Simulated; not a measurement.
# I_F in LiF (Fm-3m): charge-transition levels and formation energies

Aim: at which Fermi levels does I_F in LiF (Fm-3m) change its charge? The model is a cell of 54 host atoms with 1 F taken out and 1 I put in.

Method: place-levels on PBEsol runs: charge-transition levels and formation energies with image-charge correction and potential alignment at the atomic sites; PAW set soft_1.

### Step 1. The starting structure

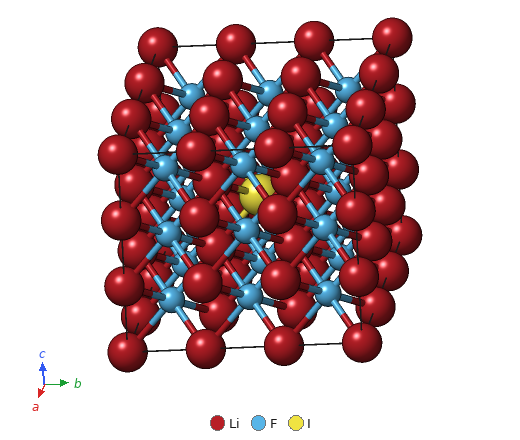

The cell as given, slightly off an axis (lithium red, fluorine blue, iodine yellow). Bonds to atoms that aren't drawn are left out. Some periodic images of atoms are drawn too.

The cell holds 54 atoms: 27 Li, 26 F and 1 I. Cell: a = 8.499 Å, b = 8.499 Å, c = 8.499 Å, α = 60.0°, β = 60.0°, γ = 60.0°. It derives from LiF (space group Fm-3m). Nearest the centre at fractional (0.500, 0.500, 0.500): I28 at 0.00 Å, Li29 at 2.00 Å, Li35 at 2.00 Å, Li51 at 2.00 Å, Li47 at 2.00 Å, Li45 at 2.00 Å, Li33 at 2.00 Å, F12 at 2.83 Å.

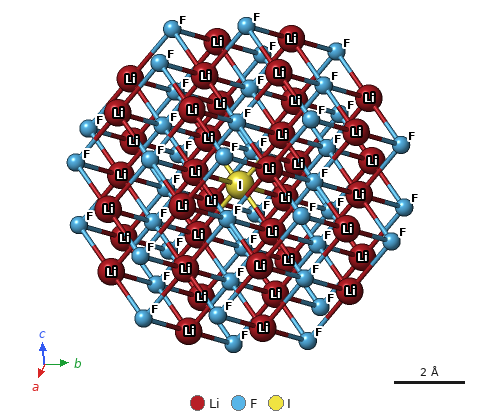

The atoms within 5 Å of the centre.

Screening for the image-charge correction: ε∞ = 2.09, ε0 = 9.46, from a response run on this crystal (DFPT, PBEsol) at that run's own cell.

The cell's shortest repeat is 8.5 Å.

### Step 2. The runs of each charge state

Levels follow from differences of total energies between charge states, each relaxed by itself.

Random displacements of about 0.05 Å break the site symmetry at the start, so that the relaxation can reach a distorted minimum if there is one. Forces are taken at one point at (¼, ¼, ¼). The cell holds 1 electron more than the neutral one, with a uniform background that keeps it neutral on the whole. The electron count is odd, so at least one spin is unpaired; this run locks the moment at 1 μB.

The sampling was tested on the host first: at the k-points planned (1x1x1 shifted 0.25 0.25 0.25) its energy lies 0.006 eV an atom from the dense-mesh value, under the bound of 0.02 eV set for this test; that bounds the host's error, not the defect's.

One state's input; the others differ in charge, spin, start and seed, and in occupations where the table says so.

The input, qm1_M1.relax/input.yaml:

```yaml
crystal:
  lattice:
    - [0.0, 6.00988155, 6.00988155]
    - [6.00988155, 0.0, 6.00988155]
    - [6.00988155, 6.00988155, 0.0]
  atoms:
    - { symbol: Li, position: [0.0, 0.0, 0.0] }
    - { symbol: F, position: [0.16666667, 0.16666667, 0.16666667] }
[... 7 atom lines left out ...]
    - { symbol: F, position: [0.16666667, 0.5, 0.5] }
[... 1 atom line left out ...]
    - { symbol: F, position: [0.16666667, 0.5, 0.83333333] }
[... 3 atom lines left out ...]
    - { symbol: F, position: [0.16666667, 0.83333333, 0.5] }
    - { symbol: Li, position: [0.0, 0.66666667, 0.66666667] }
[... 4 atom lines left out ...]
    - { symbol: F, position: [0.5, 0.16666667, 0.5] }
[... 1 atom line left out ...]
    - { symbol: F, position: [0.5, 0.16666667, 0.83333333] }
[... 1 atom line left out ...]
    - { symbol: F, position: [0.5, 0.5, 0.16666667] }
[... 1 atom line left out ...]
    - { symbol: I, position: [0.5, 0.5, 0.5] }
    - { symbol: Li, position: [0.33333333, 0.33333333, 0.66666667] }
    - { symbol: F, position: [0.5, 0.5, 0.83333333] }
[... 1 atom line left out ...]
    - { symbol: F, position: [0.5, 0.83333333, 0.16666667] }
    - { symbol: Li, position: [0.33333333, 0.66666667, 0.33333333] }
    - { symbol: F, position: [0.5, 0.83333333, 0.5] }
    - { symbol: Li, position: [0.33333333, 0.66666667, 0.66666667] }
[... 4 atom lines left out ...]
    - { symbol: F, position: [0.83333333, 0.16666667, 0.5] }
[... 3 atom lines left out ...]
    - { symbol: F, position: [0.83333333, 0.5, 0.16666667] }
    - { symbol: Li, position: [0.66666667, 0.33333333, 0.33333333] }
    - { symbol: F, position: [0.83333333, 0.5, 0.5] }
    - { symbol: Li, position: [0.66666667, 0.33333333, 0.66666667] }
[... 3 atom lines left out ...]
    - { symbol: Li, position: [0.66666667, 0.66666667, 0.33333333] }
[... 2 atom lines left out ...]
    - { symbol: F, position: [0.83333333, 0.83333333, 0.83333333] }
  host:
    repeats: [3, 3, 3]
    atoms:
      - { symbol: Li, position: [0.0, 0.0, 0.0] }
      - { symbol: F, position: [0.5, 0.5, 0.5] }
total_charge: -1
basis:
  ecutwfc: 420
  xc_grid: 2
hamiltonian:
  xc: pbesol
  pseudopotentials: { kind: paw, paw: { folder: soft_1 }, xc_functional: pbe }
kpoints:
  mp_grid: { grid: [1, 1, 1], shift: [0.25, 0.25, 0.25] }
magnetization:
  spin_polarized: true
  initial_magnetization: 1
  spin_locking: { lock_magnetization: hard }
scf:
  occupations: { method: fixed }
  max_iter: 60
output:
  forces: true
  charged_corrections:
    epsilon: 2.09
    static_epsilon: 9.46
    defect_position: [0.5, 0.5, 0.5]
relax:
  f_tol: 0.02
  max_steps: 80
  random_displacement: { amplitude: 0.05, seed: 5047 }
checkpoint:
  write: "../qm1_M1.relax.run"
  compress: false
  write_wavefunctions: true
  write_every: 100000
```

Run with:

```
dft run input.yaml --threads 4 --pin off --max-ram 7536MiB --backend cpu --events-out ev --progress --plain --runs-dir out
```

The relaxed structure is kept and the sampling changed to a 2×2×2 shifted mesh.

The run of this state that the levels use, under PBEsol:

The input, qm1_M1.point/input.yaml:

```yaml
crystal:
  checkpoint: "../qm1_M1.relax.run"
  host: checkpoint
total_charge: -1
basis:
  ecutwfc: 420
  xc_grid: 2
hamiltonian:
  xc: pbesol
  pseudopotentials: { kind: paw, paw: { folder: soft_1 }, xc_functional: pbe }
kpoints:
  mp_grid: { grid: [2, 2, 2], shift: [0.5, 0.5, 0.5] }
magnetization:
  spin_polarized: true
  initial_magnetization: 1
  spin_locking: { lock_magnetization: hard }
scf:
  occupations: { method: fermi_dirac, width: 0.01 }
  max_iter: 60
output:
  forces: true
  eigenvalues: true
  charged_corrections:
    epsilon: 2.09
    static_epsilon: 9.46
    defect_position: [0.5, 0.5, 0.5]
  eigenstates: { localisation: true }
  populations: true
  efg: {}
  band_densities: [{ bands: [v1, v1] }, { bands: [c1, c1] }]
  write_density: true
  write_potential: true
  volumetric_format: npy
checkpoint:
  read: "../qm1_M1.relax.run"
  write: "../qm1_M1.point.run"
  compress: false
  write_wavefunctions: false
  write_every: 100000
```

Relaxations under PBEsol at one point at (¼, ¼, ¼); times on 4 threads of Arm Neoverse V1, shared host:

```csv
charge,moment (μB),occupations,outcome,steps,largest displacement against the far atoms (Å),time
−1,1,fixed,converged,6,0.39,50 s
0,0,fixed,converged,5,0.38,22 s
+1,1,fixed,not converged,-,-,43 s
+1,1,fermi-dirac,converged,8,0.43,91 s
```

Single points under PBEsol at a 2×2×2 shifted mesh; times on 4 threads of Arm Neoverse V1, shared host:

```csv
charge,moment (μB),occupations,outcome,time
−1,1,fermi-dirac,converged,80 s
0,0,fermi-dirac,converged,31 s
+1,1,fermi-dirac,converged,70 s
```

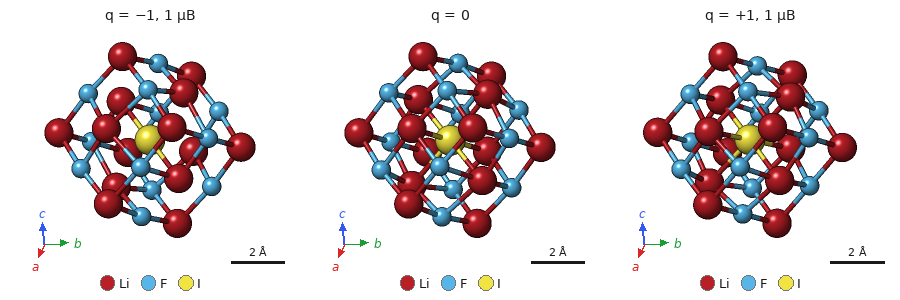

The structures near the centre after relaxation with PBEsol, by charge.

Distances (Å) from I28 to the nearest atoms after relaxation with PBEsol:

```csv
charge,moment (μB),1.,2.,3.,4.,5.,6.
−1,1,Li 2.36,Li 2.36,Li 2.36,Li 2.36,Li 2.36,Li 2.36
0,0,Li 2.35,Li 2.35,Li 2.35,Li 2.35,Li 2.35,Li 2.35
+1,1,Li 2.38,Li 2.38,Li 2.38,Li 2.39,Li 2.39,Li 2.40
```

### Step 3. place-levels, PBEsol

A charged cell interacts with its images and the background, and its potential has another zero than the host's. place-levels removes the first by a point-charge model, screened by the static dielectric constant since the ions have relaxed around the charge, and the second by comparing potentials at atoms far from the defect.

The host is a run of the defect-free crystal in the same cutoffs, grids and k-points, so that basis and sampling errors cancel in part in the differences. The host is run in a cell of 2 atoms on a matching mesh. Its band edges are searched through the zone by a band path, so the gap is smaller than, or equal to, that on the mesh. Chemical potentials are energies per atom of F (F2 molecule) and I (solid I2 (Cmce)), run with the same functional and cutoff.

The input, levels.point.yaml:

```yaml
host:
  run: host.point.run
states: [qm1_M1.point.run, q0.point.run, qp1_M1.point.run]
geometry_from:
  qm1_M1.point.run: qm1_M1.relax.run
  q0.point.run: q0.relax.run
  qp1_M1.point.run: qp1_M1.relax_smeared.run
chemical_potentials:
  F:
    energy: -797.650638
    dataset: "<sha256 of the dataset>"
  I:
    energy: -7432.38568
    dataset: "<sha256 of the dataset>"
epsilon: 2.09
static_epsilon: 9.46
vertical:
  - { from: qm1_M1.point.run, to: qm1_M1.point_neutral.run }
  - { from: qp1_M1.point.run, to: qp1_M1.point_neutral.run }
```

Run with:

```
dft place-levels levels.point.yaml -- --threads 4 --pin off --max-ram 7536MiB
```

Numbers of over 12 decimals in the logs are rounded to 6 here.

What it wrote:

```text
[... repeated set-up lines and file paths are left out, and long positions are rounded to six places ...]
(+1/0) 2.086 eV above the valence edge, 6.972 eV under the conduction edge
(0/-1) 9.132 eV above the valence edge (+9.919 eV without the band-filling correction), in the conduction band
formation energy of charge +1: +6.548 eV with the Fermi level at the valence edge
formation energy of charge 0: +8.634 eV with the Fermi level at the valence edge
formation energy of charge -1: +17.766 eV with the Fermi level at the valence edge
vertical -1 to 0: no energy, since no alignment is typed
  the change from vertical[0].from (qm1_M1.point.run) to vertical[0].to (qm1_M1.point_neutral.run): by its potential at epsilon 2.09 it stands at 0.000 1.000 0.001, with an rms radius of about 3.9 Å (2.2 2.2 2.3 Å across the planes of the cell's vectors); [...]
vertical +1 to 0: no energy, since no alignment is typed
  the change from vertical[1].from (qp1_M1.point.run) to vertical[1].to (qp1_M1.point_neutral.run): by its potential at epsilon 2.09 it stands at 0.499 0.500 0.502, with an rms radius of about 2.0 Å (0.8 0.8 1.6 Å across the planes of the cell's vectors); [...]
  edges by pbesol, gap 9.057 eV; the host is sampled to repeats of 17.00 Å
  the defect's cells are sampled to repeats of 17.00 Å, like sampling
  charge +1: -33806.3373 eV with its correction of +1.148 eV, at epsilon 9.46, aligned at sites: +0.8576 eV, mean over 21 atomic sites at or beyond 4.25 Å from the defect at [0.5000, 0.5000, 0.5000], with +0.000000 for the charge's moments and without [...]
  states[2] (qp1_M1.point.run): levels filled in part (TS 0.001 eV): its energy is of no whole electron's
  charge 0: +0.000 eV for its dipole among its images, +0.001 omitted
  charge -1: -33792.3400 eV with its correction of -0.670 eV, at epsilon 9.46, aligned at sites: +0.9600 eV, mean over 21 atomic sites at or beyond 4.25 Å from the defect at [0.5000, 0.5000, 0.5000], with -0.000000 for the charge's moments and without [...]
  of states[2] (qp1_M1.point.run): it parts from the run at its places by a charge that spreads by about 1.6 Å along one vector (1.2 Å or more is wide), by its potential at epsilon 2.09, taken for that of held ions (one typed too small widens it), where the [...]
  of states[1] (q0.point.run): its alignment with the host at atomic sites is doubtful: the cell is too small to show whether the defect's potential has decayed: take a larger one
  of states[0] (qm1_M1.point.run): it parts from the run at its places by a charge that spreads by about 2.3 Å along one vector (1.2 Å or more is wide), by its potential at epsilon 2.09, taken for that of held ions (one typed too small widens it), where the [...]
  of vertical[0].from (qm1_M1.point.run): its moments are held at its close (magnetization.spin_locking), by a field of 0.187 eV a Bohr magneton, and its energy and levels are of the state that this holds: a run that lets them go can end lower; [...]
  vertical[1].from (qp1_M1.point.run): levels filled in part (TS 0.001 eV): its energy is of no whole electron's
  of vertical[1].from (qp1_M1.point.run): it parts from the run at its places by a charge that spreads by about 1.6 Å along one vector (1.2 Å or more is wide), by its potential at epsilon 2.09, taken for that of held ions (one typed too small widens it), [...]
```

It took 0.34 s on 4 threads of Arm Neoverse V1, shared host.

Levels between the charges placed, in eV above the valence top:

```csv
,gap (eV),(+1/0),(0/−1)
PBEsol,9.06,2.09,9.13
```

Corrections by state:

```csv
charge,moment (μB),image terms and alignment (eV),band filling (eV),ε used,"over the lowest of its charge, as the program ranks them, band filling apart (eV)"
+1,1.0,1.148,-,9.46,0.000
0,0.0,0.000,-,-,0.000
−1,1.0,-0.670,-0.786,9.46,0.000
```

The charged structures listed were also run neutral, and place-levels reads from each pair, by the potential or the spins, how wide the charge is by which they differ; that can be the carrier of either run.

```csv
charge,rms radius (Å),spread where it is widest against the cell (Å),wide from (Å),reading
+1,2.0,1.59,1.20,wide
−1,3.9,2.26,1.20,wide
```

The neutral runs of these pairs need not share the spin of the lowest neutral state, and very wide values only mean spread over the cell.

From the program's caveats on the states, each cut to its opening words:

- charge +1 (1 μB): it parts from the run at its places by a charge that spreads by about 1.6 Å along one vector (1.2 Å or more is wide), by its potential at epsilon 2.09, taken [...]
- charge +1 (1 μB), 0, −1 (1 μB): its alignment with the host at atomic sites is doubtful: the cell is too small to show whether the defect's potential has decayed: take a larger one
- charge −1 (1 μB): it parts from the run at its places by a charge that spreads by about 2.3 Å along one vector (1.2 Å or more is wide), by its potential at epsilon 2.09, taken [...]
- charge −1 (1 μB): a band-filling correction moves a carrier to the host's band edge, which changes its energy by -0.786 eV
- charge −1 (1 μB): its moments are held at its close (magnetization.spin_locking), by a field of 0.187 eV a Bohr magneton, and its energy and levels are of the state that this [...]

The host's formation energy from the elements is -2.957 eV per atom; it sets how far the chemical potentials can move.

Limit set by the element alone; other compounds of these elements are not counted. Chemical potentials from the elements' reference states: F 0.00 eV, Li -5.91 eV, I 0.00 eV. Formation energy by charge state (F-rich; gap 9.06 eV):

```csv
charge,at valence top (eV),at conduction bottom (eV),correction included (eV)
+1,6.55,15.61,1.15
0,8.63,8.63,0.00
−1,17.77,8.71,-1.46
```

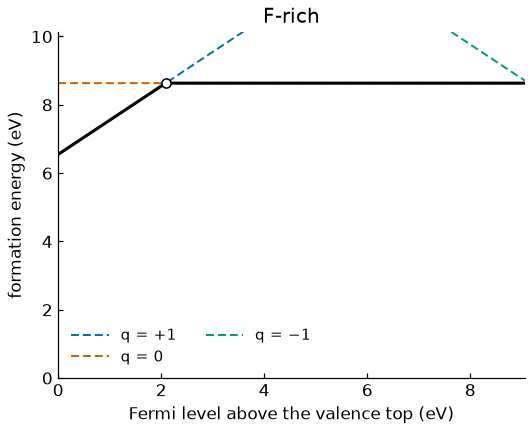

Formation energy against Fermi level; the thick line follows the lowest charge state and circles mark the transition levels.

Limit set by the element alone; other compounds of these elements are not counted. Chemical potentials from the elements' reference states: Li 0.00 eV, F -5.91 eV, I 0.00 eV. Formation energy by charge state (Li-rich; gap 9.06 eV):

```csv
charge,at valence top (eV),at conduction bottom (eV),correction included (eV)
+1,0.63,9.69,1.15
0,2.72,2.72,0.00
−1,11.85,2.80,-1.46
```

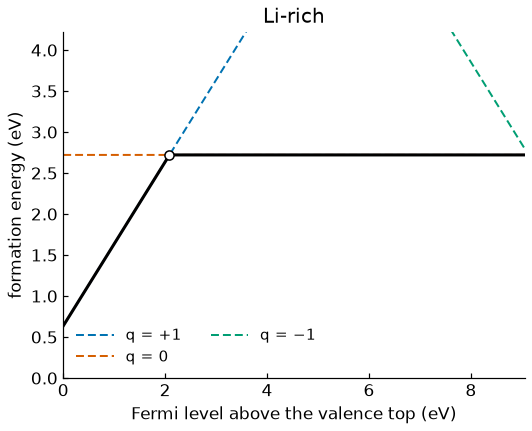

Formation energy against Fermi level; the thick line follows the lowest charge state and circles mark the transition levels.

The charge transition levels (eV, zero at the valence-band top of the host):

```csv
,conduction bottom,valence top
I_F,9.06,0.00
```

```csv
,level,energy (eV)
I_F,(+1/0),2.09
I_F,(0/−1),9.13
```

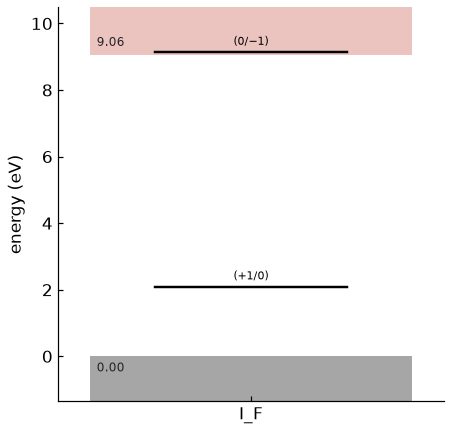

Charge transition levels. Shaded: valence and conduction bands.

### Step 4. A changed set-up

In this try the input is made faulty on purpose, to show what that does.

Another version of the file is tried.

levels.try0.yaml is levels.point.yaml with these lines changed:

```diff
-  F:
-    energy: -797.650638
-    dataset: "<sha256 of the dataset>"
-  I:
-    energy: -7432.38568
-    dataset: "<sha256 of the dataset>"
+  F: -797.650638
+  I: -7432.38568
```

Run with:

```
dft place-levels levels.try0.yaml -- --threads 4 --pin off --max-ram 7536MiB
```

What it wrote:

```text
Error: YAML parse error: error: line 9 column 3: chemical_potentials.F: expected a mapping of `energy` and `dataset` (the content sha256 that the runs behind the energy print of the element's pseudopotential file), got a number
  --> <input>:9:3
   |
 7 |   qp1_M1.point.run: qp1_M1.relax_smeared.run
 8 | chemical_potentials:
 9 |   F: -797.650638
   |   ^ chemical_potentials.F: expected a mapping of `energy` and `dataset` (the content sha256 that the runs behind the energy print of the element's pseudopotential file), got a number
10 |   I: -7432.38568
11 | epsilon: 2.09
   |
```

Run time: 0.01 s. Hardware: 4 threads of Arm Neoverse V1, shared host.

The change: chemical potentials as bare numbers.

The command refused this file.

### Step 5. Summary of results

- gap of the host: 9.06 eV (PBEsol)
- level (plus 1/0): 2.09 eV above the valence top
- level (0/minus 1): 9.13 eV above the valence top, past the conduction bottom (9.92 eV above the valence top without the band-filling term)
- lowest of the charges placed, just above the valence top (0.02 eV): +1
- lowest of the charges placed, just below the conduction bottom (0.02 eV): 0
- lowest formation energy at mid-gap of the charges run, F-rich: 8.63 eV
- lowest formation energy at mid-gap of the charges run, Li-rich: 2.72 eV

**Reading.** Of the charges placed (−1, 0 and +1), the lowest changes at 2.09 eV (+1/0) above the valence top, in a gap of 9.06 eV. Charges above +1 were not placed, so these runs say nothing of levels that involve them. States placed: +1 at 1 μB; 0 at 0 μB; −1 at 1 μB. Other spin states or structures, where not listed, weren't placed. The program finds carriers beyond a band edge of the host and adds a band-filling term at charge −1 (-0.79 eV); steps to such a charge show no bound level, and a defect level inside a band would be read the same way. I is taken at its element; compounds, which aren't counted here, bound the chemical potentials and would shift these formation energies. The program doubts the alignment of potentials for at least one state, a sign that the cell is small. Limits: the images are only 8.5 Å apart; PBEsol makes the gap too small and tends to spread out bound carriers; where a gas molecule sets a chemical potential or the host's formation energy, its binding is uncorrected; spin–orbit coupling, which can matter with heavy atoms, is left out.

[Logs are printed without paths, hosts, clocks, repeated set-up lines and the standing remarks that a program may print on its own settings, such as how far it seeks lower states.]

[Hosts, paths, dates, database ids (printed as entryN), source tags and the programs' standing remarks are cut or masked in the printed files.]

[Where a table of states has a column of steps, it counts the stored structures, which are thinned; the runs took as many ionic steps or more.]

[A defect's name tells the site on which it was built; relaxed atoms can leave that site.]

[For some hosts the program warned that the k-mesh of the response run may be too coarse for force constants and the static dielectric constant; such warnings are not shown here.]
